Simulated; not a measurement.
# Single-point calculation, with input and output: SnH4O

SnH4O, computed with RKS wB97M-V/def2-TZVPP.

The geometry comes from this level: PBE0-D4/def2-TZVP.

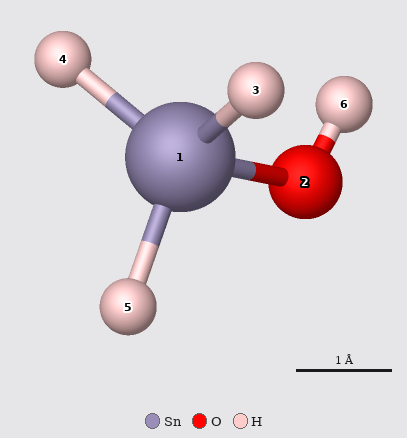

*The input geometry (ball-and-stick view, seen at a tilt; atoms are numbered from 1 in the order of the input). Sticks mark near contacts.*

## Input file
```yaml
crystal:
  periodic: [false, false, false]
  atoms:
    - {symbol: Sn, position_ang: [-1.192095, 0.206773, -0.747691]}
    - {symbol: O, position_ang: [-0.377687, 1.141285, 0.783028]}
    - {symbol: H, position_ang: [-1.075450, -1.477249, -0.479171]}
    - {symbol: H, position_ang: [-2.826914, 0.690407, -0.870590]}
    - {symbol: H, position_ang: [-0.252185, 0.728781, -2.062279]}
    - {symbol: H, position_ang: [-0.807641, 0.946205, 1.618128]}
basis:
  gaussian: {orbitals: def2-TZVPP}
hamiltonian: {xc: {name: wB97M-V}}
```

Run on 4 threads of Intel Xeon, 31 GiB of memory available, shared host.

Launched with:
```bash
dft run in.yaml --threads 4 --pin off --events-out ev --progress --plain --max-ram 9574MiB
```

## Log
```
Functional definition: wB97M-V
  name "wB97M-V"
  cite "Mardirossian & Head-Gordon, J. Chem. Phys. 144, 214110 (2016) doi:10.1063/1.4952647"
  cite "Becke, J. Chem. Phys. 107, 8554 (1997) doi:10.1063/1.475007"
  cite "Vydrov & Van Voorhis, J. Chem. Phys. 133, 244103 (2010) doi:10.1063/1.3521275"
  # Of w^i u^j: cxij and so on, Table III.
  parameter omega = 0.3/bohr
  parameter cx = 0.15
  parameter cx01 = 1.007
  parameter cx10 = 0.259
  parameter css00 = 0.443
  parameter css04 = -1.437
  parameter css10 = -4.535
  parameter css20 = -3.390
  parameter css43 = 4.278
  parameter cos00 = 1.000
  parameter cos10 = 1.358
  parameter cos20 = 2.924
  parameter cos21 = -8.812
  parameter cos60 = -1.390
  parameter cos61 = 9.142
  parameter b = 6.0
  parameter c = 0.01
  gx(w, u) = 1 - cx + cx01*u + cx10*w
  gss(w, u) = css00 + css04*u^4 + css10*w + css20*w^2 + css43*w^4*u^3
  gos(w, u) = cos00 + cos10*w + (cos20 + cos21*u)*w^2 + (cos60 + cos61*u)*w^6
  exchange = spin_sum(e_x_unif_sr(omega)*gx(b97_w, b97_u_x)) + cx*exact_x_sr(omega) + exact_x_lr(omega)
  correlation = spin_sum(e_c_pw_mod_same_spin*gss(b97_w, b97_u_same))
      + integral(e_c_pw_mod_opposite_spin*gos(b97_w_opposite, b97_u_opposite)) + vv10(b, c)
819 factors; their error is unknown
198 factors; integrals over basis functions are off by at most 8.1e-6 eV
mean field evaluation 1: about -7937.6223 eV, gradient 5.1e1 eV
mean field evaluation 2: about -7933.9191 eV, gradient 7.0e1 eV
mean field evaluation 4: about -7942.0610 eV, gradient 7.9e-1 eV
mean field evaluation 8: about -7942.1107 eV, gradient 2.4e-1 eV
mean field evaluation 16: about -7942.1108 eV, gradient 2.4e-5 eV
mean field -7942.11080363 eV, -291.8671886775 hartree, gradient 2.4e-5 eV, S^2 0.000000; 0 other end points of the search recorded, 0 dependent functions left out
reference -7942.11085830 eV, -291.8671906863 hartree; 17, 17 occupied and 120, 120 virtual orbitals, 819 factors
Total energy: -7942.11085830 eV, -291.8671906863 hartree
```

## Summary

| quantity | value |
| --- | --- |
| outcome | converged |
| total energy | −7942.1109 eV |
| SCF solution under orbital rotations | stable |
| wall time | 1.2 s (CPU time 4.4 s) |
| peak memory | 0.45 GiB |
